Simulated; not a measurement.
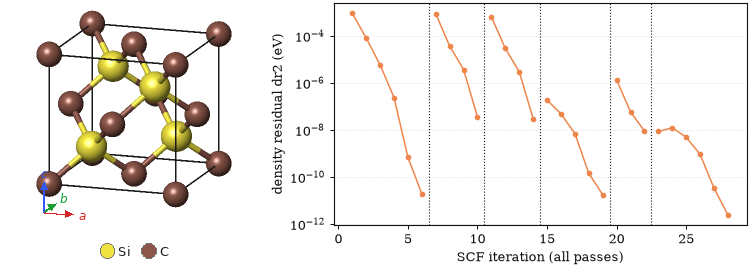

Beside the plot: the structure in its conventional cell.

The plot shows the SCF iterations of a calculation: density residual dr2. Each stretch between dotted lines is the SCF of one geometry step of a relaxation. The starting density is a sum of atomic densities corrected by a trained network, so the first residual is already small. Passes 4 and 6 re-solve the same geometry on a plane-wave basis chosen afresh for the new cell.

SiC (2 atoms in the cell), run with an electronic-structure code.

```
crystal:
  lattice:
    - [0.0, 2.17699662, 2.17699662]
    - [2.17699662, 0.0, 2.17699662]
    - [2.17699662, 2.17699662, 0.0]
  atoms:
    - { symbol: Si, position: [0.75, 0.75, 0.75] }
    - { symbol: C, position: [0.0, 0.0, 0.0] }
basis:
  ecutwfc: 420
  ecutrho_ratio: 1
kpoints:
  mp_grid: { grid: [10, 10, 10] }
hamiltonian:
  xc: pbe
scf:
  occupations: { method: gaussian, width: 0.02 }
  max_iter: 100
output:
  forces: true
  eigenvalues: true
  stress: true
relax:
  adjacent_minimum: "off"
  f_tol: 0.005
  max_steps: 80
  cell: { stress_tol: 0.05 }
```

Run as:
```bash
dft run input.yaml --threads 4 --pin off --max-ram 8192MiB --backend cpu --events-out ev --progress --plain --runs-dir out
```

### Did the calculation converge?

Converged, in 28 iterations in all. There are 6 passes, of 6, 4, 4, 5, 3 and 6 iterations. In pass 1, the residual falls at every step. The relaxation met its thresholds.

### Is anything amiss with this input?

The input holds an odd setting (a density cutoff under four times that of the waves). The SCF closed; whether the result suffers can't be told from this run alone.

Cost: the run behind this (2 atoms in its input) took 12 s (wall time) on 4 threads of AMD EPYC (Zen 3), with a peak memory of 0.31 GiB. The host was shared, and the program was a development build.
